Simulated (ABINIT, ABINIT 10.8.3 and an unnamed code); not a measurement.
# CdSe (Cadmoselite): one GW calculation in two programs

Wanted: a cross-check of GW on CdSe (Cadmoselite) between programs and kinds of potentials.

Main program and level: ABINIT 10.8.3 and the unnamed code; PBE and many-body steps on it, plane waves.

The database entry behind the starting cell differs from later determinations by our own check (inner coordinate of an old entry), so it need not match the best structure at ambient conditions.

### 1. Set-up

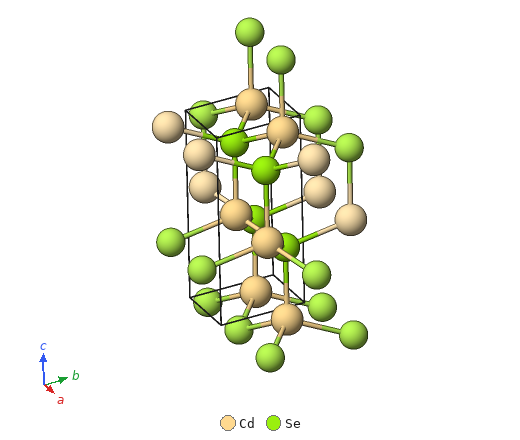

The cell as given, slightly off an axis (cadmium orange, selenium green). 2×1×1 cells are drawn. Some periodic images of atoms are drawn too.

The cell and positions come from the Crystallography Open Database and are kept as given unless a step says otherwise.

### 2. Empty states on the mesh, 3×3×2 mesh, 415 bands

This step: ABINIT 10.8.3; DFT, PBE, plane waves, norm-conserving pseudopotentials.

The sums over transitions need many empty states on a uniform mesh; this step solves for them.

run.abi

```
acell 3*1.0 Angstrom
rprim 
  4.300000000016 -0.000000000004 0.000000000000
  -2.150000000005 3.723909236288 0.000000000000
  0.000000000000 0.000000000000 7.020000000000
ntypat 2
znucl 48 34
natom 4
typat 1 1 2 2
xred 
  0.333333333333 0.666666666667 0.000000000000
  0.666666666667 0.333333333333 0.500000000000
  0.333333333333 0.666666666667 0.385000000000
  0.666666666667 0.333333333333 0.885000000000
pp_dirpath "pseudos"
pseudos "Cd.upf, Se.upf"
ecut 48
ngkpt 3 3 2
nshiftk 1
shiftk 0 0 0
kptopt 1
chksymbreak 0
iscf -2
irdden 1
istwfk *1
nband 415
nbdbuf 36
tolwfr 1e-09
nstep 60
prtvol 0
indata_prefix "in"
outdata_prefix "out"
tmpdata_prefix "tmp"
```

Run with:

```bash
$ OMP_NUM_THREADS=1 mpirun -n 4 abinit run.abi > log
```

Numbers of over 12 decimals in the logs are rounded to 6 here.

Output:

```text
.Version 10.8.3 of ABINIT. v10.8.2 released Aug 2026.

 Symmetries : space group P6_3 m c (#186); Bravais hP (primitive hexag.)
[... echo of the input left out ...]
== DATASET  1 ==================================================================
-   mpi_nproc: 4, omp_nthreads: 1 (-1 if OMP is not activated)

--- !DatasetInfo
iteration_state: {dtset: 1, }
dimensions: {natom: 4, nkpt: 6, mband: 415, nsppol: 1, nspinor: 1, nspden: 1, mpw: 12066, }
cutoff_energies: {ecut:  48.0, pawecutdg:  -1.0, }
[...]
4.44977    4.44977    4.47112    4.49566    4.49566    4.49728    4.49728    4.50096
   4.51032    4.52491    4.53855    4.53855    4.56916    4.56920    4.57701    4.58766
   4.58776    4.62124    4.62565    4.62665    4.65858    4.67960    4.68963
 prteigrs : prtvol=0 or 1, do not print more k-points.

== END DATASET(S) ==============================================================
================================================================================

 -outvars: echo values of variables after computation  --------
            nband         415
             nkpt           6
          spgroup         186
 [... the other variables as echoed above ...]

 Calculation completed.
```

Numbers from this step:

* gap: 0.6773 eV
* k of the valence top: 0, 0, 0
* k of the conduction bottom: 0, 0, 0
* least direct gap: 0.6773 eV
* k points computed: 6
* lowest point of the top converged band, above the valence top: 112.1664 eV

On this mesh the gap is 0.677 eV.

The density comes from a self-consistent run that is not shown.

### 3. Screening, 3×3×2 mesh, 180 bands, screening to 141.5 eV

The RPA dielectric matrix is built and inverted for each q.

This step: RPA screening on PBE, plane waves, norm-conserving pseudopotentials.

Changes to run.abi since step 2:

```diff
@@ -22,10 +22,11 @@
 chksymbreak 0
-iscf -2
-irdden 1
 istwfk *1
-nband 415
-nbdbuf 36
-tolwfr 1e-09
-nstep 60
-prtvol 0
+occopt 1
+irdwfk 1
+optdriver 3
+nband 180
+ecuteps 5.2
+inclvkb 2
+awtr 1
+symchi 1
 indata_prefix "in"
```

Output:

```text
.Version 10.8.3 of ABINIT. v10.8.2 released Aug 2026.

 Symmetries : space group P6_3 m c (#186); Bravais hP (primitive hexag.)
[... echo of the input left out ...]
== DATASET  1 ==================================================================
-   mpi_nproc: 4, omp_nthreads: 1 (-1 if OMP is not activated)

--- !DatasetInfo
iteration_state: {dtset: 1, }
dimensions: {natom: 4, nkpt: 6, mband: 180, nsppol: 1, nspinor: 1, nspden: 1, mpw: 12066, }
cutoff_energies: {ecut:  48.0, pawecutdg:  -1.0, }
electrons: {nelect:   8.80000000E+01, charge:   0.00000000E+00, occopt:   1.00000000E+00, tsmear:   1.00000000E-02, }

 SCREENING: Calculation of the susceptibility and dielectric matrices

 Based on a program developped by R.W. Godby, V. Olevano, G. Onida, and L. Reining.
 Incorporated in ABINIT by V. Olevano, G.-M. Rignanese, and M. Torrent.
.Using double precision arithmetic ; gwpc =  8

[... cell and pseudopotentials left out ...]
--------------------------------------------------------------------------------

 ==== K-mesh for the wavefunctions ====
 Number of points in the irreducible wedge :     6
[... list of points left out ...]
 Together with 12 symmetry operations and time-reversal symmetry
 yields    18 points in the full Brillouin Zone.

 ==== Q-mesh for the screening function ====
 Number of points in the irreducible wedge :     6
[... list of points left out ...]
 Together with 12 symmetry operations and time-reversal symmetry
 yields    18 points in the full Brillouin Zone.

 setmesh: FFT mesh size selected  =    30x   30x   60
          total number of points  =        54000

 vcoul_init : cutoff-mode = AUXILIARY_FUNCTION
 q-points for optical limit:   1
     1)      0.000010    0.000020    0.000030

- screening: taking advantage of time-reversal symmetry
- Maximum band index for partially occupied states nbvw = 44
- Remaining bands to be divided among processors   nbcw = 136
- Number of bands treated by each node ~34

 Number of electrons calculated from density =   88.0000; Expected =   88.0000
 average of density, n =  0.116006
 r_s =    1.2720
 omega_plasma =   32.8546 [eV]

 calculating chi0 at frequencies [eV] :
  1    0.000000E+00    0.000000E+00
  2    0.000000E+00    3.285461E+01

--------------------------------------------------------------------------------
  q-point number  1        q = ( 0.000000, 0.000000, 0.000000) [r.l.u.]
--------------------------------------------------------------------------------
[... chi0 elements left out ...]
 For q-point:  0.000010 0.000020 0.000030
  dielectric constant =  49.4029
  dielectric constant without local fields =  51.7957

  Average fulfillment of the sum rule on Im[epsilon] for q-point    1 :     40.63  [%]
[... wings left out ...]
  q-point number  2        q = ( 0.333333, 0.000000, 0.000000) [r.l.u.]
--------------------------------------------------------------------------------
[... chi0 elements left out ...]
  Average fulfillment of the sum rule on Im[epsilon] for q-point    2 :     43.77  [%]

 [... 4 further q-points ...]
```

This step gave:

* ε∞ with local fields, on this mesh, along the program's q direction: 49.40
* the same without local fields: 51.80
* plasma frequency: 32.85 eV
* plane waves in the screening matrix: 403

Local fields lower ε∞ by 5 %. On a Γ-centred mesh this coarse the value itself is usually too large, while a short band sum pulls it down.

### 4. ABINIT, norm-conserving, Godby-Needs plasmon pole

The self-energy is evaluated for the states that the input lists, and the levels follow from it, in one-shot runs by the linearised quasiparticle equation.

This step: G0W0 on PBE, plane waves, norm-conserving pseudopotentials.

Changes to run.abi since step 3:

```diff
@@ -25,8 +25,15 @@
 irdwfk 1
-optdriver 3
+optdriver 4
 nband 180
+gwcalctyp 0
+ecutsigx 48
+symsigma 1
+nkptgw 1
+kptgw 
+  0.0000000000 0.0000000000 0.0000000000
+bdgw 
+  43 46
 ecuteps 5.2
-inclvkb 2
-awtr 1
-symchi 1
+irdscr 1
+ppmodel 1
 indata_prefix "in"
```

Output:

```text
.Version 10.8.3 of ABINIT. v10.8.2 released Aug 2026.

 Symmetries : space group P6_3 m c (#186); Bravais hP (primitive hexag.)
[... echo of the input left out ...]
== DATASET  1 ==================================================================
-   mpi_nproc: 4, omp_nthreads: 1 (-1 if OMP is not activated)

--- !DatasetInfo
iteration_state: {dtset: 1, }
dimensions: {natom: 4, nkpt: 6, mband: 180, nsppol: 1, nspinor: 1, nspden: 1, mpw: 12066, }
cutoff_energies: {ecut:  48.0, pawecutdg:  -1.0, }
electrons: {nelect:   8.80000000E+01, charge:   0.00000000E+00, occopt:   1.00000000E+00, tsmear:   1.00000000E-02, }

 SIGMA: Calculation of the GW corrections

 Based on a program developped by R.W. Godby, V. Olevano, G. Onida, and L. Reining.
 Incorporated in ABINIT by V. Olevano, G.-M. Rignanese, and M. Torrent.
.Using double precision arithmetic ; gwpc =  8

[... cell and pseudopotentials left out ...]
--------------------------------------------------------------------------------

 ==== K-mesh for the wavefunctions ====
 Number of points in the irreducible wedge :     6
[... list of points left out ...]
 Together with 12 symmetry operations and time-reversal symmetry
 yields    18 points in the full Brillouin Zone.

 ==== Q-mesh for screening function ====
 Number of points in the irreducible wedge :     6
[... list of points left out ...]
 Together with 12 symmetry operations and time-reversal symmetry
 yields    18 points in the full Brillouin Zone.

 vcoul_init : cutoff-mode = AUXILIARY_FUNCTION
 q-points for optical limit:   1
     1)      0.000010    0.000020    0.000030
 setmesh: FFT mesh size selected  =    45x   45x   90
          total number of points  =       182250

 Number of electrons calculated from density =   88.0000; Expected =   88.0000
 average of density, n =  0.116006
 r_s =    1.2720
 omega_plasma =   32.8546 [eV]

 === KS Band Gaps ===
  >>>> For spin  1
   Minimum direct gap =   0.6773 [eV], located at k-point      :   0.0000  0.0000  0.0000
   Fundamental gap    =   0.6773 [eV], Top of valence bands at :   0.0000  0.0000  0.0000
                                       Bottom of conduction at :   0.0000  0.0000  0.0000
 SIGMA fundamental parameters:
 PLASMON POLE MODEL  1
 number of plane-waves for SigmaX                12065
 number of plane-waves for SigmaC and W            403
 number of plane-waves for wavefunctions         12065
 number of bands                                   180
 number of independent spin polarizations            1
 number of spinorial components                      1
 number of k-points in IBZ                           6
 number of q-points in IBZ                           6
 number of symmetry operations                      12
 number of k-points in BZ                           18
 number of q-points in BZ                           18
 number of frequencies for dSigma/dE                 9
 frequency step for dSigma/dE [eV]                0.25
 number of omega for Sigma on real axis              0
 max omega for Sigma on real axis  [eV]           0.00
 zcut for avoiding poles [eV]                     0.10

 EPSILON^-1 parameters (SCR file):
 dimension of the eps^-1 matrix on file            403
 dimension of the eps^-1 matrix used               403
 number of plane-waves for wavefunctions         12065
 number of bands                                   180
 number of q-points in IBZ                           6
 number of frequencies                               2
 number of real frequencies                          1
 number of imag frequencies                          1

 matrix elements of self-energy operator (all in [eV])

 Perturbative Calculation

--- !SelfEnergy_ee
iteration_state: {dtset: 1, }
kpoint     : [   0.000,    0.000,    0.000, ]
spin       : 1
KS_gap     :    0.677
QP_gap     :    1.208
Delta_QP_KS:    0.531
data: !SigmaeeData |
     Band     E0 <VxcDFT>   SigX SigC(E0)      Z dSigC/dE  Sig(E)    E-E0       E
       43   4.910 -16.037 -18.551   2.223   0.796  -0.257 -16.269  -0.231   4.679
       44   4.910 -16.037 -18.551   2.223   0.796  -0.257 -16.269  -0.231   4.679
       45   5.587 -11.851  -8.051  -3.433   0.818  -0.223 -11.551   0.300   5.887
       46   6.999 -11.502  -7.255  -3.759   0.818  -0.222 -11.102   0.400   7.399

== END DATASET(S) ==============================================================
================================================================================

 -outvars: echo values of variables after computation  --------
           etotal      0.0000000000E+00
            nband         180
             nkpt           6
          spgroup         186
 [... the other variables as echoed above ...]

 Calculation completed.
```

Numbers from this step:

- G0W0 gap on the points computed: 1.208 eV
- starting gap on the mesh: 0.6773 eV
- k of the valence top: 0, 0, 0
- k of the conduction bottom: 0, 0, 0
- Z at the valence top: 0.796
- Z at the conduction bottom: 0.818
- least direct G0W0 gap on the computed points: 1.208 eV

The gap on the mesh goes from 0.68 eV to 1.21 eV, a correction of +0.53 eV.

### 5. The unnamed code, norm-conserving, Godby-Needs plasmon pole

This step: unnamed code; G0W0 on PBE, plane waves, norm-conserving pseudopotentials.

G0W0 replaces the xc potential by the self-energy, built once from these orbitals. Only a window of levels is corrected, while the sums run over the empty bands that the input names.

input.yaml

```yaml
crystal:
  lattice:
    - [4.3, 0.0, 0.0]
    - [-2.15, 3.7239092363, 0.0]
    - [0.0, 0.0, 7.02]
  atoms:
    - { symbol: Cd, position: [0.3333333333, 0.6666666667, 0.0] }
    - { symbol: Cd, position: [0.6666666667, 0.3333333333, 0.5] }
    - { symbol: Se, position: [0.3333333333, 0.6666666667, 0.385] }
    - { symbol: Se, position: [0.6666666667, 0.3333333333, 0.885] }
kpoints:
  mp_grid: { grid: [3, 3, 2] }
hamiltonian:
  xc: pbe
  pseudopotentials: { kind: nc, accuracy: stringent }
scf:
  occupations: { method: fixed }
gw:
  n_empty_bands: 136
  ecut_chi: 141.5
  qp_bands: [v2, c2]
  qp_kpoints: [[0.0, 0.0, 0.0]]
  screening: { model: godby_needs }
  pair_densities: pseudo
  plasmon_pole_fit_frequency: 32.8546
basis:
  ecutwfc: 1306.15
```

Run with:

```bash
$ dft run input.yaml --threads 4 --pin off --max-ram 14745MiB --backend cpu --events-out ev --progress --plain --runs-dir out
```

Output:

```text
Warning: basis.ecutwfc = 1306.15 eV is below the records' recommended 1632.683175 eV, and the density's cutoff is lower with it unless basis.ecutrho_ratio is high enough to keep the records' density cutoff: compare with a run at a higher cutoff
Engine: dft, x86_64-unknown-linux-gnu
Pseudopotentials: kind: nc
Pseudopotential: Cd, nc, valence charge 20, recommended cutoff 1632.683175 eV (normal), Cd.nc.paw (PseudoDojo's, or run here from an input of PseudoDojo's; its table is named by hamiltonian.pseudopotentials.accuracy)
Pseudopotential: Se, nc, valence charge 24, recommended cutoff 1414.992085 eV (normal), Se.nc.paw (PseudoDojo's, or run here from an input of PseudoDojo's; its table is named by hamiltonian.pseudopotentials.accuracy)
Functional definition: PBE
  parameter kappa = 0.804
  parameter beta = 0.066725
  exchange = pbe_x(kappa = kappa, mu = beta*pi^2/3)
  correlation = pbe_c(beta = beta)
Crystal: 4 atoms, lattice volume = 112.410 Å³
Basis set: ecut = 1306.15 eV, 12065 PW (Γ)
Bands: 53, of which v1, the nominal top of the filled ones, is band 44 counted from 1 (43 counted from 0)
Symmetry: 12 space group operations
Space group: P63mc (ITA 186), of the structure as read, at distance tolerance 4.8e-5 Å
k-points: 6 of 18
Non-local potential: Cd, projectors of the file, l = 0: 2, l = 1: 2, l = 2: 2
Non-local potential: Se, projectors of the file, l = 0: 2, l = 1: 2, l = 2: 2
Initial density: superposition of atomic densities (chi_scale 0.1, normalization cell, long waves kept (reshape's long-wave potential 0.00 eV rms))
Initial wavefunctions: pseudopotential atomic-orbital guess
Functional: x = pbe(κ = 0.804, μ = 0.219515), c = pbe(β = 0.066725)
SCF iter   1: F=—  HF=-27947.172355 eV  |F-HF|=—  |Δ(HF+E_count)|=         —  Δρ=8.79e-2  dr2=7.57e0  ethr=3.10e-3  ⟨swp⟩=5.7  Hψ=1056  notcnv=0  defer=41
preconditioner: auto → Resta (q_TF=auto, 2.619 Å⁻¹)  ε∞=3.4  [insulator: Δε(μ)=0.201 eV  Ē_g=13.541 eV  n_scr=34 (ndim 8)  ℏωp=21.0 eV  f_vac=0.220  ε∞_Penn≈3.4]
SCF iter   2: F=—  HF=-27944.463192 eV  |F-HF|=—  |Δ(HF+E_count)|=    2.71e0  Δρ=2.46e-2  dr2=5.05e-1  ethr=3.10e-3  ⟨swp⟩=3.0  Hψ=659  notcnv=0  defer=41
SCF iter   3: F=—  HF=-27944.278580 eV  |F-HF|=—  |Δ(HF+E_count)|=   1.85e-1  Δρ=9.69e-3  dr2=4.78e-2  ethr=5.74e-4  ⟨swp⟩=3.0  Hψ=558  notcnv=0  defer=41
SCF iter   4: F=—  HF=-27944.269814 eV  |F-HF|=—  |Δ(HF+E_count)|=   8.77e-3  Δρ=1.75e-3  dr2=4.19e-3  ethr=5.43e-5  ⟨swp⟩=2.0  Hψ=372  notcnv=0  defer=41
SCF iter   5: F=—  HF=-27944.271109 eV  |F-HF|=—  |Δ(HF+E_count)|=   1.29e-3  Δρ=4.85e-4  dr2=3.46e-4  ethr=4.76e-6  ⟨swp⟩=2.2  Hψ=499  notcnv=0  defer=41
SCF iter   6: F=—  HF=-27944.271693 eV  |F-HF|=—  |Δ(HF+E_count)|=   5.84e-4  Δρ=2.08e-4  dr2=2.68e-5  ethr=3.93e-7  ⟨swp⟩=2.3  Hψ=509  notcnv=0  defer=41
SCF iter   7: F=—  HF=-27944.271768 eV  |F-HF|=—  |Δ(HF+E_count)|=   7.46e-5  Δρ=3.67e-5  dr2=1.18e-6  ethr=3.04e-8  ⟨swp⟩=2.3  Hψ=578  notcnv=0  defer=40
SCF iter   8: F=-27944.271774 eV  HF=-27944.271773 eV  |F-HF|=1.47e-7  |Δ(HF+E_count)|=   5.85e-6  Δρ=8.85e-6  dr2=6.29e-8  ethr=1.14e-10  ⟨swp⟩=14.2  Hψ=1561  notcnv=0
SCF 1 converged in 8 iterations: F = -27944.271774 eV  dr2 = 6.29e-8
NSCF: frozen V_eff on 6 k-points
G₀W₀ screening: q 1/6
[... further progress lines ...]
NSCF: frozen V_eff on 1 k-points
NSCF: frozen V_eff on 1 k-points
SCF converged after 8 iterations
Free energy (F): -27944.271774 eV
Harris-Foulkes:  -27944.271773 eV  (|F-HF|=1.47e-7)
Internal energy: -27944.271774 eV  (E = F + TS)
E sigma→0 (E₀):  -27944.271774 eV
Fermi energy:    8.143277 eV
--- Per-component energies (eV) ---
  E_band       = -4188.737049
  E_kinetic    = 11325.943133
  E_local      = -31285.366394  (includes V_loc(G=0)·N_el)
  E_nonlocal   = -4155.230693
  E_hartree    = 11455.085369
  E_xc         = -2887.056252
  E_vxc        = -2984.254555  (∫ρ·V_xc dr)
  E_ewald      = -12397.646935
  E_smearing   = -0.000000  (= −TS)
  E_closure    = -0.000000  (closes the sum)
  Σ components = -27944.271774   (vs F -27944.271774, Δ=0.00e0)
--- Band table (eV; the first three rows and the last of 6) ---
  k-point 0: bands = [... 40 lower, 7.4236, 8.1261, 8.1433, 8.1433, 8.8205, 10.2328, 14.0020, 14.0020, ... 5 higher]
  k-point 1: bands = [... 40 lower, 7.7683, 7.7683, 7.7683, 7.7683, 10.4572, 10.4572, 13.9463, 13.9463, ... 5 higher]
  k-point 2: bands = [... 40 lower, 5.4908, 6.5293, 7.3689, 7.5071, 11.1339, 11.5424, 13.2285, 13.9688, ... 5 higher]
  k-point 5: bands = [... 40 lower, 5.6508, 5.6508, 7.0802, 7.0802, 11.9156, 11.9156, 14.0470, 14.0470, ... 5 higher]
--- G₀W₀: ω_p = 32.8546 eV, 18 q-points, 136 empty bands' worth ---
  eigenvalues of the whole cell's RPA ε∞ on this k-mesh (on a slab, of 1 + 4πα/V) = 45.4871, 48.4580, 48.4580; static W/v taken at q = 0 is 0.020996
  GN-PPA: 1024482/3342515 pairs with Re ω̃² < 0 across q-mesh
  bands read: the sum over 180 bands ends inside a degenerate multiplet in 1 slot, whose members it reads at an even weight; the widest, k=1: bands 179 to 182 (counted from 1) at 2/4 each
    ik  band        ε_KS         Σx   Σc(E_QP)       V_xc       Z   E_QP_lin       E_QP  E_QP is
     0    43      8.1433   -18.8959     2.4962   -16.0373  0.7900     7.7802     7.7810  root
     0    44      8.1433   -18.8959     2.4962   -16.0373  0.7900     7.7802     7.7810  root
     0    45      8.8205    -8.0567    -3.6398   -11.8507  0.8126     8.9748     8.9746  root
     0    46     10.2328    -7.2619    -3.9597   -11.5020  0.8114    10.5138    10.5133  root
```

The job ended after 26 s (4 threads; peak memory 2.2 GiB; 99 s of CPU time).

Numbers from this step:

```yaml
g0w0_gap_on_the_points_computed: 1.194 eV
starting_gap_on_the_mesh: 0.6773 eV
z_at_the_valence_top: 0.7900
z_at_the_conduction_bottom: 0.8126
k_of_the_valence_top: 0, 0, 0
k_of_the_conduction_bottom: 0, 0, 0
gap_by_the_linearised_equation: 1.195 eV
```

Against G0W0 in ABINIT (3×3×2 mesh, 180 bands, screening to 141.5 eV, Godby-Needs plasmon pole), the gap moves by −0.014 eV.

(Part 1 of 2 ends here.)

[Paths, hosts, dates, memory and timing lines, banners, echoed tables and standing remarks are left out of the program output.]

[Logs are printed without paths, hosts, clocks, repeated set-up lines and the standing remarks that a program may print on its own settings, such as how far it seeks lower states.]

[Runs of the session that timed out or met a known fault of the program may be left out.]

[Hosts, paths, dates, database ids (printed as entryN), source tags and the programs' standing remarks are cut or masked in the printed files.]

[G0W0 gaps are taken among the corrected bands and points alone; a level outside them can change the order at an edge.]

[Where the unnamed code stands beside ABINIT at settings called matched, ABINIT's density can come from a denser mesh and the files from another edition; pairs whose starting gaps differed by over 0.03 eV were left out, so agreement reads better than it is.]
